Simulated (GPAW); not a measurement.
**NaScSe2: optical spectrum from first principles**

Aim: the dielectric function of NaScSe2, and the optical constants that follow from it.

Method: DFT, LDA, plane-wave PAW (GPAW data sets), scalar-relativistic, RPA, optical limit, in GPAW 26.7.0.

**1. Set-up**

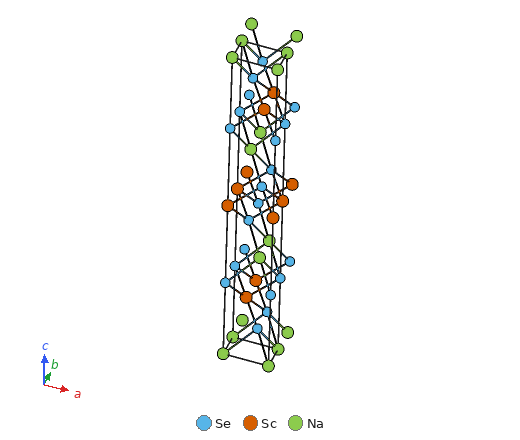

The starting structure, seen slightly off an axis (selenium blue, scandium orange, sodium green). 1×2×1 cells are drawn. This picture shows the conventional cell, with its axes. Bonds to atoms that aren't drawn are left out. Some periodic images of atoms are drawn too.

Structure file:

```cif
data_structure
_symmetry_space_group_name_H-M 'R-3m:H'
_symmetry_Int_Tables_number 166
_cell_length_a 3.9191
_cell_length_b 3.9191
_cell_length_c 20.7080
_cell_angle_alpha 90.000
_cell_angle_beta 90.000
_cell_angle_gamma 120.000
_cell_volume 275.45
loop_
_atom_site_label
_atom_site_type_symbol
_atom_site_symmetry_multiplicity
_atom_site_Wyckoff_symbol
_atom_site_fract_x
_atom_site_fract_y
_atom_site_fract_z
_atom_site_occupancy
Se1 Se 6 c 0.00000 0.00000 0.76042 1
Sc1 Sc 3 b 0.66667 0.33333 0.83333 1
Na1 Na 3 a 0.00000 0.00000 0.00000 1
```

**2. Ground state**

The self-consistent density comes first; it also tells whether there is a gap, which decides the occupations and the need for a Drude term.

This step: DFT, LDA, plane-wave PAW (GPAW data sets), scalar-relativistic, ground state (GPAW 26.7.0).

Contents of gs.py:

```python
from ase import Atoms
from ase.dft.bandgap import bandgap
from gpaw import GPAW, PW, FermiDirac

atoms = Atoms(['Se', 'Se', 'Sc', 'Na'],
              cell=[[1.959549965388, 1.131346700007, 6.902670000000],
                    [-1.959549965388, 1.131346700007, 6.902670000000],
                    [0.000000000000, -2.262693400014, 6.902670000000]],
              scaled_positions=[[0.760420000000, 0.760420000000, 0.760420000000],
                                [0.239580000000, 0.239580000000, 0.239580000000],
                                [0.500000000000, 0.500000000000, 0.500000000000],
                                [0.000000000000, 0.000000000000, 0.000000000000]],
              pbc=[True, True, True])
atoms.calc = GPAW(mode=PW(400), xc='LDA', kpts={'size': (7, 7, 7), 'gamma': True},
                  occupations=FermiDirac(0.05), maxiter=150, txt='gs.txt')
print('energy (eV)', atoms.get_potential_energy())
print('Fermi level (eV)', atoms.calc.get_fermi_level())
print('valence electrons', atoms.calc.get_number_of_electrons())
print('gap (eV)', bandgap(atoms.calc, output=None)[0])
print('direct gap (eV)', bandgap(atoms.calc, direct=True, output=None)[0])
atoms.calc.write('gs.gpw')
```

Started as:

```
$ OMP_NUM_THREADS=1 python gs.py
```

Numbers of over 12 decimals in the logs are rounded to 6 here.

The program printed:

```text
__  _  _
 | _ |_)|_||  |
 |__||  | ||/\| - 26.7.0

Versions:
  Python: 3.12.14
  ASE:    3.29.0
  Numpy:  2.5.5
  Scipy:  1.18.1
  Libxc:  7.0.0

Input parameters:
  mode=PW(ecut=400.0),
  kpts=MonkhorstPack(size=(7, 7, 7), gamma=True),
  maxiter=150,
  occupations=Occupations(name='fermi-dirac', width=0.05, fixmagmom=False),
  xc=XC(name='LDA')

Diagonalizing LCAO Hamiltonian
Converting LCAO to pw mode

       Se

       Sc

       Se

       Na

Atoms  # Å, Bohr magnetons
|   | symbol |         x |         y |         z |    initial magnetic moments |
| 0 |     Se | -0.000000 |  0.000000 | 15.746785 | ( 0.0000,  0.0000,  0.0000) |
| 1 |     Se |  0.000000 | -0.000000 |  4.961225 | ( 0.0000,  0.0000,  0.0000) |
| 2 |     Sc |  0.000000 |  0.000000 | 10.354005 | ( 0.0000,  0.0000,  0.0000) |
| 3 |     Na |  0.000000 |  0.000000 |  0.000000 | ( 0.0000,  0.0000,  0.0000) |

Unit cell  # Å
| periodic |         x |         y |        z |  lengths |    angles |
|      yes |  1.959550 |  1.131347 | 6.902670 | 7.264065 | 31.299905 |
|      yes | -1.959550 |  1.131347 | 6.902670 | 7.264065 | 31.299905 |
|      yes |  0.000000 | -2.262693 | 6.902670 | 7.264065 | 31.299905 |

Number of symmetries: 12
Symmetry operations  # r_c * U_cc + t_c -> r_c
|    | kind |            matrix            |
|  0 |  E   |  1, 0, 0,  0, 1, 0,  0, 0, 1 |
|  1 |  σ   |  1, 0, 0,  0, 0, 1,  0, 1, 0 |
|  2 |  σ   |  0, 1, 0,  1, 0, 0,  0, 0, 1 |
|  3 |  C3  |  0, 1, 0,  0, 0, 1,  1, 0, 0 |
|  4 |  C3  |  0, 0, 1,  1, 0, 0,  0, 1, 0 |
|  5 |  σ   |  0, 0, 1,  0, 1, 0,  1, 0, 0 |
|  6 |  C2  |  0, 0,-1,  0,-1, 0, -1, 0, 0 |
|  7 |  S6  |  0, 0,-1, -1, 0, 0,  0,-1, 0 |
|  8 |  S6  |  0,-1, 0,  0, 0,-1, -1, 0, 0 |
|  9 |  C2  |  0,-1, 0, -1, 0, 0,  0, 0,-1 |
| 10 |  C2  | -1, 0, 0,  0, 0,-1,  0,-1, 0 |
| 11 |  i   | -1, 0, 0,  0,-1, 0,  0, 0,-1 |

BZ-sampling:
  Number of BZ points: 343
  Number of IBZ points: 44

  Monkhorst-Pack size: [7, 7, 7]
  Monkhorst-Pack shift: [0, 0, 0]

K-points  # in reciprocal-cell coordinates
|     |                                coordinates |     weight |
|   0 | (  0.00000000,   0.00000000,   0.00000000) | 0.00291545 |
|   1 | (  0.14285714,   0.00000000,  -0.14285714) | 0.01749271 |
|   2 | (  0.14285714,   0.00000000,   0.00000000) | 0.01749271 |
|   3 | (  0.14285714,   0.14285714,  -0.14285714) | 0.01749271 |
|   4 | (  0.14285714,   0.14285714,   0.00000000) | 0.01749271 |
|   5 | (  0.14285714,   0.14285714,   0.14285714) | 0.00583090 |
|   6 | (  0.28571429,  -0.14285714,  -0.14285714) | 0.01749271 |
|   7 | (  0.28571429,   0.00000000,  -0.28571429) | 0.01749271 |
|   8 | (  0.28571429,   0.00000000,  -0.14285714) | 0.03498542 |
|   9 | (  0.28571429,   0.00000000,   0.00000000) | 0.01749271 |
| ... |                                            |            |
|  43 | (  0.42857143,   0.42857143,   0.42857143) | 0.00583090 |

Plane wave coefficients: 1688
Cutoff: 400.0 eV

Spin-components: 1 (collinear spins)
Bands:           22
Projectors:      21
Spin-degeneracy: 2
Datatype:        complex128

Parallelization:
  kpt:    1
  domain: 1
  band:   1

Density:
  Valence electrons: 30.0
  Components: 1
  Grid points: [35 35 35]
  Charge: 0.0  # |e|

Potential:
  Grid points: [35 35 35]

species:
  Se:
    name:    Selenium
    id:
    Z:       34.0
    valence: 6
    core:    28
    charge:  0.0  # [|e|]
    compensation charges:
      type: gauss
      rc: 0.27  # [Å]
      lmax: 2
    cutoffs:
      filter: 1.77  # [Å]
      core: 2.67  # [Å]
    projectors
    | kind |    occ | energy [eV] | rcut [Å] |
    |   4s |  2.000 |     -17.472 |    0.847 |
    |   4p |  4.000 |      -6.656 |    1.005 |
    |    s |        |       9.739 |    0.847 |
    |    p |        |      20.555 |    1.005 |
    |    d |        |       0.000 |    0.847 |

    Using partial waves for Se as LCAO basis

  Sc:
    name:    Scandium
    id:
    Z:       21.0
    valence: 11
    core:    10
    charge:  0.0  # [|e|]
    compensation charges:
      type: gauss
      rc: 0.39  # [Å]
      lmax: 2
    cutoffs:
      filter: 2.14  # [Å]
      core: 1.08  # [Å]
    projectors
    | kind |    occ | energy [eV] | rcut [Å] |
    |   3s |  2.000 |     -54.706 |    1.228 |
    |   4s |  2.000 |      -4.292 |    1.228 |
    |   3p |  6.000 |     -33.568 |    1.281 |
    |   4p |  0.000 |      -1.520 |    1.281 |
    |   3d |  1.000 |      -3.425 |    1.196 |
    |    d |        |      23.786 |    1.196 |

    Using partial waves for Sc as LCAO basis

  Na:
    name:    Sodium
    id:
    Z:       11.0
    valence: 7
    core:    4
    charge:  0.0  # [|e|]
    compensation charges:
      type: gauss
      rc: 0.37  # [Å]
      lmax: 2
    cutoffs:
      filter: 2.17  # [Å]
      core: 2.59  # [Å]
    projectors
    | kind |    occ | energy [eV] | rcut [Å] |
    |   3s |  1.000 |      -2.819 |    1.201 |
    |   2p |  6.000 |     -28.826 |    1.217 |
    |   3p |  0.000 |      -0.774 |    1.217 |
    |    s |        |      24.392 |    1.201 |
    |    d |        |       0.000 |    1.238 |

    Using partial waves for Na as LCAO basis

Reference energy: -157174.684038  # eV

eigensolver:
  PPCG
  Converge bands: occupied
  niter=2

density mixing:
  MSR1-Mixer
  Pratt-step length: 0.05
  Maximum mixing coefficient: 0.75
  Old densities: 10
  SVD Regularization: 0.005
  Good broyden scale: 1.0
  Trust region scale: 1.0
  Backstep threshold: 4.0
  History deletion threshold: 6.0
  Fourier metric: weight=20.0, sigma=0.015

occupation numbers:
  Fermi-Dirac:
    width: 0.0500  # eV

poisson solver:
  ecut: 3200.0  # eV

xc functional:
  name: None

convergence criteria:
- Maximum [total energy] change in last 3 cyles: 0.0005 eV / valence electron
- Maximum integral of absolute [dens]ity change: 0.0001 electrons / valence electron
- Maximum integral of absolute [eigenst]ate change: 4e-08 eV^2 / valence electron
maximum number of iterations: 150

SCF iterations
|iter     |      energy | eigst |  dens |
|iter:   1||  -21.906713 | +0.02 |       |
|iter:   2||  -21.783028 | -1.83 | -1.16 |
|iter:   3||  -21.412418 | -1.31 | -1.21 |
|iter:   4||  -21.407050 | -2.15 | -1.68 |
|iter:   5||  -21.409359c| -2.87 | -2.02 |
|iter:   6||  -21.403538c| -3.33 | -2.17 |
|iter:   7||  -21.403550c| -4.12 | -3.19 |
|iter:   8||  -21.403551c| -5.77 | -3.74 |
|iter:   9||  -21.403551c| -6.70 | -4.50c|
|iter:  10||  -21.403551c| -7.34 | -5.11c|
|iter:  11||  -21.403551c| -7.80c| -5.81c|

Converged in 11 steps
SCF loop duration: 91.845 s (8.350 s/step)
Energy contributions relative to reference atoms: (reference = -157174.684038)

Energy contributions:
  Kinetic:          21.309626
  Coulomb:         -22.467838
  Zero:             -0.006921
  External:          0.000000
  Xc:              -20.238418
  Entropy:          -0.000000
  Spinorbit:         0.000000
  ----------------------------
  Free energy:     -21.403552
  Extrapolated:    -21.403551

dipole moment: (-0.000000, -0.000000, -19.505103)  # |e|*Ang

Fermi level: 4.559
Eigenvalues  # (at kpt = [0.000, 0.000, 0.000])
| band index |      eig [eV] | occ [0-2] |
|          0 |       -45.076 |     2.000 |
|        ... |               |           |
|          7 |        -8.677 |     2.000 |
|          8 |        -7.810 |     2.000 |
|          9 |        -0.122 |     2.000 |
|         10 |         2.224 |     2.000 |
|         11 |         2.224 |     2.000 |
|         12 |         3.532 |     2.000 |
|         13 |         3.981 |     2.000 |
|         14 |         3.981 |     2.000 |
|         15 |         5.802 |     0.000 |
|         16 |         5.802 |     0.000 |
|         17 |         6.007 |     0.000 |
|         18 |         7.184 |     0.000 |
|         19 |         7.906 |     0.000 |
|         20 |         7.906 |     0.000 |
|         21 |         8.647 |     0.000 |

Gap: 1.178 eV
Transition (v -> c):
  (s=0, k=0, n=14, [0.00, 0.00, 0.00]) -> (s=0, k=39, n=15, [0.43, 0.43, -0.14])
Direct/indirect transitions are different
Direct gap: 1.821 eV
Transition at: (s=0, k=0, n=14, [0.00, 0.00, 0.00])

--- standard output ---
energy (eV) -21.403551
Fermi level (eV) 4.558835
valence electrons 30.0
gap (eV) 1.178255
direct gap (eV) 1.820960
```

The job ended after 97 s (1 thread of Arm Neoverse V1, shared host; peak memory 0.23 GiB).

Read-outs, printed or worked out from the files:

```
energy                 : -21.40 eV
Fermi energy           : 4.559 eV
gap on the k-mesh      : 1.178 eV
direct gap on the mesh : 1.821 eV
electrons              : 30
```

There is a gap, 1.18 eV on this mesh (points off the mesh can give less), so no carriers' term is needed.

**3. Bands for the response**

At the fixed density, many empty bands are solved on the mesh of the response, since the spectrum sums over them.

This step: DFT, LDA, plane-wave PAW (GPAW data sets), scalar-relativistic, bands at fixed density (GPAW 26.7.0).

Contents of nscf.py:

```python
from ase.dft.bandgap import bandgap
from gpaw import GPAW, FermiDirac

calc = GPAW('gs.gpw').fixed_density(kpts={'size': (10, 10, 10), 'gamma': True}, nbands=65, convergence={'bands': 59},
                                    occupations=FermiDirac(0.001), txt='nscf.txt')
print('gap (eV)', bandgap(calc, output=None)[0])
print('direct gap (eV)', bandgap(calc, direct=True, output=None)[0])
print('top band over the Fermi level (eV)', min(calc.get_eigenvalues(kpt=k)[58] for k in range(len(calc.get_ibz_k_points()))) - calc.get_fermi_level())
calc.write('full.gpw', mode='all')
```

Started as:

```
$ OMP_NUM_THREADS=1 python nscf.py
```

The program printed:

```text
Diagonalizing LCAO Hamiltonian
Converting LCAO to pw mode
convergence criteria:
- Maximum integral of absolute [eigenst]ate change: 4e-08 eV^2 / valence electron
maximum number of iterations: 150

SCF iterations
|iter     |      energy | eigst |  dens |
|iter:   1||             | +3.72 |       |
|iter:   2||             | +2.43 |       |
|iter:   3||             | +1.50 |       |
|iter:   4||             | +0.54 |       |
|iter:   5||             | -0.23 |       |
|iter:   6||             | -0.97 |       |
|iter:   7||             | -1.60 |       |
|iter:   8||             | -2.23 |       |
|iter:   9||             | -2.95 |       |
|iter:  10||             | -3.64 |       |
|iter:  11||             | -4.30 |       |
|iter:  12||             | -5.02 |       |
|iter:  13||             | -5.67 |       |
|iter:  14||             | -6.22 |       |
|iter:  15||             | -6.65 |       |
|iter:  16||             | -7.03 |       |
|iter:  17||             | -7.45c|       |
SCF steps: 17
  __  _  _
 | _ |_)|_||  |
 |__||  | ||/\| - 26.7.0

Versions:
  Python: 3.12.14
  ASE:    3.29.0
  Numpy:  2.5.5
  Scipy:  1.18.1
  Libxc:  7.0.0

Input parameters:
  mode=PW(ecut=400.0),
  convergence={'bands': 59},
  gpts=array([35, 35, 35]),
  kpts=MonkhorstPack(size=(10, 10, 10), gamma=True),
  maxiter=150,
  nbands=65,
  occupations=Occupations(name='fermi-dirac', width=0.001, fixmagmom=False),
  parallel={},
  xc=XC(name='LDA')

--- standard output ---
gap (eV) 1.150973
direct gap (eV) 1.820960
top band over the Fermi level (eV) 27.140690
```

Elapsed: 17 min, on 1 thread; peak memory 0.46 GiB.

This step gave:

```
gap on the k-mesh : 1.151 eV
```

(Part 1 of 2 ends here.)

[Machine, clock and banner lines and Python warnings are left out of the logs.]

[Logs are printed without paths, hosts, clocks, repeated set-up lines and the standing remarks that a program may print on its own settings, such as how far it seeks lower states.]

[Hosts, paths, dates, database ids (printed as entryN), source tags and the programs' standing remarks are cut or masked in the printed files.]
